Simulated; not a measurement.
# PH2+ (singlet): from Hartree-Fock to the top rungs at distance P1–H3 = 2.591 Å, cc-pVDZ

Aim: climb from Hartree-Fock through coupled cluster and multireference methods for PH2+ (singlet) at one geometry and basis, and see what each rung misses.

Program: an electronic-structure code, Gaussian basis. Level of theory: cc-pVDZ, core rule «outside noble gas», up to 5 orbitals frozen. These are calculated values, not measurements.

Plan: UHF; CCSD(T) on RHF; CCSD(T) on UHF; BCCD(T) on RHF; CISD; CCSDT(Q) on RHF; CCSDT(Q) on UHF; CCSDTQ on RHF; CASSCF and MRCISD+Q, 2 electrons in 2 orbitals; CASSCF and NEVPT2, 2 electrons in 2 orbitals; CASSCF and MRCISD+Q, 6 electrons in 6 orbitals; CASSCF and NEVPT4(SD), 6 electrons in 6 orbitals; CASSCF and NEVPT2, 6 electrons in 6 orbitals; Full CI.

9 further runs of the same task are left out: 9 that didn't finish. Runs told in other sessions of the task aren't counted.

## (1) The geometry

The geometry derives from a PBE0/def2-TZVP stationary point (not a proven minimum). One bond is set to the value named and the two fragments are kept rigid.

3 atoms, charge 1, spin multiplicity 1.

Atoms are counted from 1 here; the program's logs count them from 0.

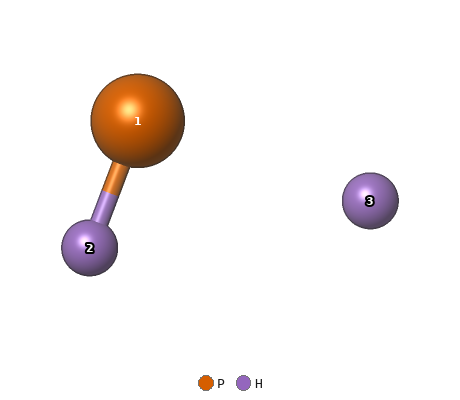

The geometry (phosphorus orange, hydrogen purple); atoms are numbered from 1 in the order of the file.

In the tables R marks a restricted determinant and U an unrestricted one; 'pair' is the active space of 2 electrons in 2 orbitals; 'valence' is the active space of 6 electrons in 6 orbitals; energies count from the table's Hartree-Fock row.

## (2) UHF

Contents of in.yaml:

```yaml
crystal:
  periodic: [false, false, false]
  atoms:
    - {symbol: P, position_ang: [0.000000, -0.085548, -0.025472]}
    - {symbol: H, position_ang: [0.000000, 0.909847, -1.051028]}
    - {symbol: H, position_ang: [0.000000, 1.719018, 1.833781]}
basis:
  gaussian: {orbitals: cc-pVDZ}
total_charge: 1
magnetization: {spin_polarized: true, initial_magnetization: 0}
hamiltonian: {xc: hf}
output: {orbitals: {seedname: orbitals}}
```

Run with:

```bash
> dft run in.yaml --threads 1 --pin off --events-out ev --progress --plain --max-ram 2393MiB
```

What it wrote:

```text
Functional definition: HF
  name "HF"
  cite "Fock, Z. Phys. 61, 126 (1930) doi:10.1007/BF01340294"
  parent pbe
  exchange = exact_x
  correlation = 0
282 factors; integrals over basis functions are off by at most 6.4e-4 eV
mean field evaluation 1: about -9288.9895 eV, gradient 5.5e0 eV
mean field evaluation 2: about -9288.9895 eV, gradient 5.5e0 eV
mean field evaluation 4: about -9289.4490 eV, gradient 6.7e-1 eV
mean field evaluation 8: about -9289.4565 eV, gradient 1.7e-4 eV
mean field evaluation 16: about -9290.9590 eV, gradient 8.5e-2 eV
mean field evaluation 32: about -9290.9865 eV, gradient 3.2e-4 eV
mean field evaluation 64: about -9290.9340 eV, gradient 7.5e-1 eV
mean field evaluation 96: about -9289.4534 eV, gradient 5.8e-1 eV
mean field evaluation 128: about -9290.9823 eV, gradient 2.6e-2 eV
mean field evaluation 160: about -9290.9587 eV, gradient 1.0e-1 eV
mean field evaluation 192: about -9290.8769 eV, gradient 5.6e-1 eV
mean field evaluation 224: about -9290.9457 eV, gradient 5.5e-1 eV
mean field evaluation 256: about -9290.9861 eV, gradient 2.1e-2 eV
mean field evaluation 288: about -9290.9856 eV, gradient 5.7e-3 eV
mean field -9290.98651072 eV, -341.4374566120 hartree, gradient 4.9e-6 eV, S^2 1.071808; 9 other end points of the search recorded, 0 dependent functions left out
reference -9290.98651072 eV, -341.4374566120 hartree; 8, 8 occupied and 20, 20 virtual orbitals, 282 factors
Total energy: -9290.98651072 eV, -341.4374566120 hartree
```

Wall time 0.42 s (1 thread of Arm Neoverse V2, shared host).

From the report: ⟨S²⟩ of the determinant 1.072 (pure singlet: 0.00). The determinant of HF (⟨S²⟩ 1.07) is far from a pure spin state, so its energy mixes those of several spin states; that is harmless only where they are near-degenerate.

The unrestricted solution breaks the spin symmetry, so the restricted determinant is unstable here.

## (3) CCSD(T) on RHF

Changes to in.yaml since step 2:

```diff
@@ -9,4 +9,3 @@
 total_charge: 1
-magnetization: {spin_polarized: true, initial_magnetization: 0}
-hamiltonian: {xc: hf}
-output: {orbitals: {seedname: orbitals}}
+magnetization: {spin_polarized: false}
+correlation: {method: ccsd_t, electrons: outside_noble_gas}
```

Launched as before.

What it wrote, cut to the lines that bear on the results:

```text
Functional definition: HF
  name "HF"
  cite "Fock, Z. Phys. 61, 126 (1930) doi:10.1007/BF01340294"
  parent pbe
[...]
282 factors; integrals over basis functions are off by at most 6.4e-4 eV
[...]
mean field -9289.45653421 eV, -341.3812310123 hartree, gradient 9.2e-7 eV, S^2 0.000000; 0 other end points of the search recorded, 0 dependent functions left out; unrestricted orbitals would lower it
[...]
unrestricted determinant -9290.98651071 eV, -341.4374566119 hartree, S^2 1.0718
5 core orbitals not correlated: weight in the atoms' cores, before any rotation towards them, 1.000 or more for the frozen orbitals, at most 0.000 for the correlated occupied ones
reference -9289.45653421 eV, -341.3812310123 hartree; 3, 3 occupied and 20, 20 virtual orbitals, 282 factors
second order -3.17843819 eV of doubles, -0.00000000 eV of singles
cycle   1  -3.73909442 eV  change   -7.7e-1 eV  update   1.1e-1
[...]
cycle  13  -4.49047972 eV  change    2.4e-6 eV  update   1.4e-6
perturbative correction -0.18296420 eV, -0.0067238103 hartree
WARN: these amplitudes may be one of several solutions (largest doubles amplitude 0.41, level shift 1.37 eV)
Total energy: -9294.12997812 eV, -341.5529769083 hartree
```

Run time: 0.57 s. Hardware: 1 thread of Arm Neoverse V2, shared host.

From the report: correlation -4.6734 eV; T1 0.038; largest double amplitude 0.41. The report flags that the cluster equations may have other roots.

## (4) CCSD(T) on UHF

Changes to in.yaml since step 3:

```diff
@@ -9,3 +9,3 @@
 total_charge: 1
-magnetization: {spin_polarized: false}
+magnetization: {spin_polarized: true, initial_magnetization: 0}
 correlation: {method: ccsd_t, electrons: outside_noble_gas}
```

Launched as before.

What it wrote, cut to the lines that bear on the results:

```text
Functional definition: HF
  name "HF"
  cite "Fock, Z. Phys. 61, 126 (1930) doi:10.1007/BF01340294"
  parent pbe
[...]
282 factors; integrals over basis functions are off by at most 6.4e-4 eV
[...]
mean field -9290.98651072 eV, -341.4374566120 hartree, gradient 1.1e-8 eV, S^2 1.071807; 23 other end points of the search recorded, 0 dependent functions left out
determinant -9290.98651072 eV, -341.4374566120 hartree, with singles and doubles -9293.66745421 eV, -341.5359794682 hartree
determinant -9290.98558395 eV, -341.4374225541 hartree, with singles and doubles -9293.63127214 eV, -341.5346498017 hartree
determinant -9290.95764944 eV, -341.4363959797 hartree, with singles and doubles -9293.81177334 eV, -341.5412830985 hartree
determinant -9288.73026695 eV, -341.3545411830 hartree, with singles and doubles -9291.25559404 eV, -341.4473452416 hartree
[...]
determinant -9290.98651072 eV, -341.4374566120 hartree, with singles and doubles -9293.62903892 eV, -341.5345677323 hartree
determinant -9290.98558395 eV, -341.4374225541 hartree, with singles and doubles -9293.63568661 eV, -341.5348120305 hartree
determinant -9290.95764944 eV, -341.4363959797 hartree, with singles and doubles -9293.89377040 eV, -341.5442964348 hartree
5 core orbitals not correlated: weight in the atoms' cores, before any rotation towards them, 1.000 or more for the frozen orbitals, at most 0.000 for the correlated occupied ones
reference -9290.95764944 eV, -341.4363959797 hartree; 3, 3 occupied and 20, 20 virtual orbitals, 282 factors
second order -2.01243461 eV of doubles, -0.00000000 eV of singles
cycle   1  -2.93612081 eV  change    1.5e-7 eV  update   2.1e-6
perturbative correction -0.12779023 eV, -0.0046962043 hartree
WARN: the results are in doubt because among natural orbitals full CI differs from the method by -0.082 eV
Total energy: -9294.02156048 eV, -341.5489926336 hartree
In doubt: among natural orbitals full CI differs from the method by -0.082 eV
```

Run time: 1.9 s. Hardware: 1 thread of Arm Neoverse V2, shared host.

From the report: ⟨S²⟩ of the determinant 0.871 (pure singlet: 0.00); correlation -3.0639 eV; T1 0.073; largest double amplitude 0.33. The determinant of CCSD(T) (⟨S²⟩ 0.87) is far from a pure spin state, so its energy mixes those of several spin states; high orders of coupled cluster remove much of that, low ones don't. Mind the lines of doubt at the end of the log.

## (5) BCCD(T) on RHF

Changes to in.yaml since step 4:

```diff
@@ -9,3 +9,3 @@
 total_charge: 1
-magnetization: {spin_polarized: true, initial_magnetization: 0}
-correlation: {method: ccsd_t, electrons: outside_noble_gas}
+magnetization: {spin_polarized: false}
+correlation: {method: bccd_t, electrons: outside_noble_gas}
```

The command is unchanged.

What it wrote, cut to the lines that bear on the results:

```text
Functional definition: HF
  name "HF"
  cite "Fock, Z. Phys. 61, 126 (1930) doi:10.1007/BF01340294"
  parent pbe
[...]
282 factors; integrals over basis functions are off by at most 6.4e-4 eV
[...]
mean field -9289.45653421 eV, -341.3812310123 hartree, gradient 9.2e-7 eV, S^2 0.000000; 0 other end points of the search recorded, 0 dependent functions left out; unrestricted orbitals would lower it
[...]
unrestricted determinant -9290.98651071 eV, -341.4374566119 hartree, S^2 1.0718
5 core orbitals not correlated: weight in the atoms' cores, before any rotation towards them, 1.000 or more for the frozen orbitals, at most 0.000 for the correlated occupied ones
reference -9289.45653421 eV, -341.3812310123 hartree; 3, 3 occupied and 20, 20 virtual orbitals, 282 factors
second order -3.17843819 eV of doubles, -0.00000000 eV of singles
cycle   1  -3.76778121 eV  change   -8.0e-1 eV  update   1.1e-1
[...]
cycle  13  -4.49103442 eV  change    2.0e-6 eV  update   2.5e-6
perturbative correction -0.18119195 eV, -0.0066586812 hartree
WARN: these amplitudes may be one of several solutions (largest doubles amplitude 0.40, level shift 1.37 eV)
Total energy: -9294.12876057 eV, -341.5529321643 hartree
```

Wall time 0.63 s (1 thread of Arm Neoverse V2, shared host).

From the report: correlation -4.6722 eV; largest double amplitude 0.40. The report flags that the cluster equations may have other roots.

## (6) CISD

Changes to in.yaml since step 5:

```diff
@@ -9,3 +9,2 @@
 total_charge: 1
-magnetization: {spin_polarized: false}
-correlation: {method: bccd_t, electrons: outside_noble_gas}
+correlation: {active_space: {ras: {orbitals: [3, 0, 20], electrons: 6, max_holes: 2, max_particles: 2}, fixed_orbitals: true}}
```

Same command.

What it wrote:

```text
Functional definition: HF
  name "HF"
  cite "Fock, Z. Phys. 61, 126 (1930) doi:10.1007/BF01340294"
  parent pbe
  exchange = exact_x
  correlation = 0
282 factors; integrals over basis functions are off by at most 6.4e-4 eV
mean field evaluation 1: about -9288.9895 eV, gradient 7.8e0 eV
mean field evaluation 2: about -9288.9895 eV, gradient 7.8e0 eV
mean field evaluation 4: about -9289.4490 eV, gradient 9.5e-1 eV
mean field evaluation 8: about -9289.4565 eV, gradient 2.3e-4 eV
mean field -9289.45653421 eV, -341.3812310123 hartree, gradient 9.2e-7 eV, S^2 0.000000; 0 other end points of the search recorded, 0 dependent functions left out
reference -9289.45653421 eV, -341.3812310123 hartree; 8, 8 occupied and 20, 20 virtual orbitals, 282 factors
state -9293.56443851 eV, -341.5321937110 hartree
Total energy: -9293.56443851 eV, -341.5321937110 hartree
```

Wall time 0.3 s (1 thread of Arm Neoverse V2, shared host).

From the report: 2,809 determinants.

## (7) CCSDT(Q) on RHF

Changes to in.yaml since step 6:

```diff
@@ -9,2 +9,3 @@
 total_charge: 1
-correlation: {active_space: {ras: {orbitals: [3, 0, 20], electrons: 6, max_holes: 2, max_particles: 2}, fixed_orbitals: true}}
+magnetization: {spin_polarized: false}
+correlation: {method: ccsdt_q, electrons: outside_noble_gas}
```

Launched as before.

What it wrote, cut to the lines that bear on the results:

```text
Functional definition: HF
  name "HF"
  cite "Fock, Z. Phys. 61, 126 (1930) doi:10.1007/BF01340294"
  parent pbe
[...]
492 factors; integrals over basis functions are off by at most 1.2e-7 eV
[...]
mean field -9289.45652343 eV, -341.3812306161 hartree, gradient 1.1e-6 eV, S^2 0.000000; 0 other end points of the search recorded, 0 dependent functions left out; unrestricted orbitals would lower it
[...]
unrestricted determinant -9290.98652629 eV, -341.4374571842 hartree, S^2 1.0718
5 core orbitals not correlated: weight in the atoms' cores, before any rotation towards them, 1.000 or more for the frozen orbitals, at most 0.000 for the correlated occupied ones
reference -9289.45652343 eV, -341.3812306161 hartree; 3, 3 occupied and 20, 20 virtual orbitals, 492 factors
second order -3.17850200 eV of doubles, -0.00000000 eV of singles
cycle   1  -3.73912496 eV  change   -7.7e-1 eV  update   1.2e-1
[...]
cycle  20  -4.69705897 eV  change    1.5e-7 eV  update   7.1e-8
perturbative correction -0.00924514 eV, -0.0003397525 hartree
WARN: these amplitudes may be one of several solutions (largest doubles amplitude 0.44, level shift 1.37 eV)
Total energy: -9294.16282753 eV, -341.5541841019 hartree
```

Run time: 1.1 s. Hardware: 1 thread of Arm Neoverse V2, shared host.

From the report: correlation -4.7063 eV; T1 0.044; largest double amplitude 0.44. The report flags that the cluster equations may have other roots.

## (8) CCSDT(Q) on UHF

Changes to in.yaml since step 7:

```diff
@@ -9,3 +9,3 @@
 total_charge: 1
-magnetization: {spin_polarized: false}
+magnetization: {spin_polarized: true, initial_magnetization: 0}
 correlation: {method: ccsdt_q, electrons: outside_noble_gas}
```

Same command.

What it wrote, cut to the lines that bear on the results:

```text
Functional definition: HF
  name "HF"
  cite "Fock, Z. Phys. 61, 126 (1930) doi:10.1007/BF01340294"
  parent pbe
[...]
492 factors; integrals over basis functions are off by at most 1.2e-7 eV
[...]
mean field -9290.98652629 eV, -341.4374571842 hartree, gradient 9.0e-9 eV, S^2 1.071816; 23 other end points of the search recorded, 0 dependent functions left out
determinant -9290.98652629 eV, -341.4374571842 hartree, with singles and doubles -9293.66747116 eV, -341.5359800910 hartree
determinant -9290.98560017 eV, -341.4374231499 hartree, with singles and doubles -9293.63130165 eV, -341.5346508860 hartree
determinant -9290.95766304 eV, -341.4363964793 hartree, with singles and doubles -9293.81178979 eV, -341.5412837030 hartree
determinant -9288.73028751 eV, -341.3545419386 hartree, with singles and doubles -9291.25561311 eV, -341.4473459427 hartree
[...]
determinant -9290.98652629 eV, -341.4374571842 hartree, with singles and doubles -9293.62906964 eV, -341.5345688614 hartree
determinant -9290.98560017 eV, -341.4374231499 hartree, with singles and doubles -9293.63571615 eV, -341.5348131160 hartree
determinant -9290.95766304 eV, -341.4363964793 hartree, with singles and doubles -9293.89378929 eV, -341.5442971288 hartree
5 core orbitals not correlated: weight in the atoms' cores, before any rotation towards them, 1.000 or more for the frozen orbitals, at most 0.000 for the correlated occupied ones
reference -9290.95766304 eV, -341.4363964793 hartree; 3, 3 occupied and 20, 20 virtual orbitals, 492 factors
second order -2.01245715 eV of doubles, -0.00000000 eV of singles
cycle   1  -2.48768900 eV  change   -4.8e-1 eV  update   6.5e-2
[...]
cycle  24  -3.19073977 eV  change   -5.4e-8 eV  update   1.3e-7
perturbative correction -0.01498492 eV, -0.0005506856 hartree
WARN: these amplitudes may be one of several solutions (largest doubles amplitude 0.58, level shift 0.00 eV)
Total energy: -9294.16338772 eV, -341.5542046886 hartree
```

It took 4.2 s on 1 thread of Arm Neoverse V2, shared host.

From the report: ⟨S²⟩ of the determinant 0.871 (pure singlet: 0.00); correlation -3.2057 eV; T1 0.122; largest double amplitude 0.58. The determinant of CCSDT(Q) (⟨S²⟩ 0.87) is far from a pure spin state, so its energy mixes those of several spin states; high orders of coupled cluster remove much of that, low ones don't. The report flags that the cluster equations may have other roots.

## (9) CCSDTQ on RHF

Changes to in.yaml since step 8:

```diff
@@ -9,3 +9,3 @@
 total_charge: 1
-magnetization: {spin_polarized: true, initial_magnetization: 0}
-correlation: {method: ccsdt_q, electrons: outside_noble_gas}
+magnetization: {spin_polarized: false}
+correlation: {method: ccsdtq, electrons: outside_noble_gas}
```

Same command.

What it wrote, cut to the lines that bear on the results:

```text
Functional definition: HF
  name "HF"
  cite "Fock, Z. Phys. 61, 126 (1930) doi:10.1007/BF01340294"
  parent pbe
[...]
492 factors; integrals over basis functions are off by at most 1.2e-7 eV
[...]
mean field -9289.45652343 eV, -341.3812306161 hartree, gradient 1.1e-6 eV, S^2 0.000000; 0 other end points of the search recorded, 0 dependent functions left out; unrestricted orbitals would lower it
[...]
unrestricted determinant -9290.98652629 eV, -341.4374571842 hartree, S^2 1.0718
5 core orbitals not correlated: weight in the atoms' cores, before any rotation towards them, 1.000 or more for the frozen orbitals, at most 0.000 for the correlated occupied ones
reference -9289.45652343 eV, -341.3812306161 hartree; 3, 3 occupied and 20, 20 virtual orbitals, 492 factors
second order -3.17850200 eV of doubles, -0.00000000 eV of singles
cycle   1  -3.73912496 eV  change   -7.7e-1 eV  update   1.2e-1
[...]
cycle  22  -4.70716059 eV  change    3.8e-7 eV  update   6.9e-8
WARN: these amplitudes may be one of several solutions (largest doubles amplitude 0.44, level shift 1.37 eV)
Total energy: -9294.16368402 eV, -341.5542155774 hartree
```

It took 5.5 s on 1 thread of Arm Neoverse V2, shared host.

From the report: correlation -4.7072 eV; T1 0.044; largest double amplitude 0.44. The report flags that the cluster equations may have other roots.

## (10) CASSCF and MRCISD+Q, 2 electrons in 2 orbitals

Changes to in.yaml since step 9:

```diff
@@ -9,3 +9,2 @@
 total_charge: 1
-magnetization: {spin_polarized: false}
-correlation: {method: ccsdtq, electrons: outside_noble_gas}
+correlation: {method: fic_mrcisd_q, electrons: outside_noble_gas, active_space: {window: {electrons: 2, orbitals: 2}}}
```

Same command.

What it wrote, cut to the lines that bear on the results:

```text
Functional definition: HF
  name "HF"
  cite "Fock, Z. Phys. 61, 126 (1930) doi:10.1007/BF01340294"
  parent pbe
[...]
282 factors; integrals over basis functions are off by at most 6.4e-4 eV
[...]
mean field -9289.45653421 eV, -341.3812310123 hartree, gradient 9.2e-7 eV, S^2 0.000000; 0 other end points of the search recorded, 0 dependent functions left out; unrestricted orbitals would lower it
reference -9289.45653421 eV, -341.3812310123 hartree; 8, 8 occupied and 20, 20 virtual orbitals, 282 factors
state -9291.28387639 eV, -341.4483845989 hartree
contracted CI cycle   1: correlation 0.00000000 eV, 0.0000000000 hartree, residual 1.14e1 eV
contracted CI cycle   2: correlation -2.63051396 eV, -0.0966696050 hartree, residual 1.86e0 eV
contracted CI cycle   3: correlation -2.71899999 eV, -0.0999214067 hartree, residual 5.85e-1 eV
contracted CI cycle   4: correlation -2.72717135 eV, -0.1002216987 hartree, residual 2.11e-1 eV
[...]
contracted CI cycle  10: correlation -3.67655840 eV, -0.1351110293 hartree, residual 4.14e-3 eV
contracted CI cycle  11: correlation -3.67655891 eV, -0.1351110477 hartree, residual 2.23e-3 eV
contracted CI cycle  12: correlation -3.67655906 eV, -0.1351110533 hartree, residual 1.10e-3 eV
contracted CI cycle  13: correlation -3.67655909 eV, -0.1351110545 hartree, residual 4.55e-4 eV
contracted CI cycle  14: correlation -3.67655910 eV, -0.1351110547 hartree, residual 1.60e-4 eV
state -9290.00966200 eV, -341.4015580839 hartree; corrected -9294.39538475 eV, -341.5627304221 hartree
state -9290.00966200 eV, -341.4015580839 hartree; corrected -9294.39538475 eV, -341.5627304221 hartree
the orbitals are reached from a further start. From the first start the search ends at -9291.28387211 eV, -341.4483844415 hartree
WARN: the results are in doubt because another end's mean lies 1.274 eV lower, and its corrected mean 0.188 eV higher
Total energy: -9294.39538475 eV, -341.5627304221 hartree
In doubt: another end's mean lies 1.274 eV lower, and its corrected mean 0.188 eV higher
```

Run time: 0.45 s. Hardware: 1 thread of Arm Neoverse V2, shared host.

From the report: 2 determinants; active occupations 1.94, 0.06. Mind the lines of doubt at the end of the log.

## (11) CASSCF and NEVPT2, 2 electrons in 2 orbitals

Changes to in.yaml since step 10:

```diff
@@ -9,2 +9,2 @@
 total_charge: 1
-correlation: {method: fic_mrcisd_q, electrons: outside_noble_gas, active_space: {window: {electrons: 2, orbitals: 2}}}
+correlation: {method: sc_nevpt2, electrons: outside_noble_gas, active_space: {window: {electrons: 2, orbitals: 2}}}
```

The command is unchanged.

What it wrote, cut to the lines that bear on the results:

```text
Functional definition: HF
  name "HF"
  cite "Fock, Z. Phys. 61, 126 (1930) doi:10.1007/BF01340294"
  parent pbe
[...]
282 factors; integrals over basis functions are off by at most 6.4e-4 eV
[...]
mean field -9289.45653421 eV, -341.3812310123 hartree, gradient 9.2e-7 eV, S^2 0.000000; 0 other end points of the search recorded, 0 dependent functions left out; unrestricted orbitals would lower it
reference -9289.45653421 eV, -341.3812310123 hartree; 8, 8 occupied and 20, 20 virtual orbitals, 282 factors
state -9291.28387639 eV, -341.4483845989 hartree
state -9291.28387639 eV, -341.4483845989 hartree; corrected -9293.42701012 eV, -341.5271433107 hartree
state -9290.00966200 eV, -341.4015580839 hartree
state -9290.00966200 eV, -341.4015580839 hartree; corrected -9292.65131966 eV, -341.4986372121 hartree
state -9291.28387639 eV, -341.4483845989 hartree; corrected -9293.42701012 eV, -341.5271433107 hartree
Total energy: -9293.42701012 eV, -341.5271433107 hartree
```

It took 0.21 s on 1 thread of Arm Neoverse V2, shared host.

From the report: 4 determinants; active occupations 1.64, 0.36.

[end of part 1 of 2]
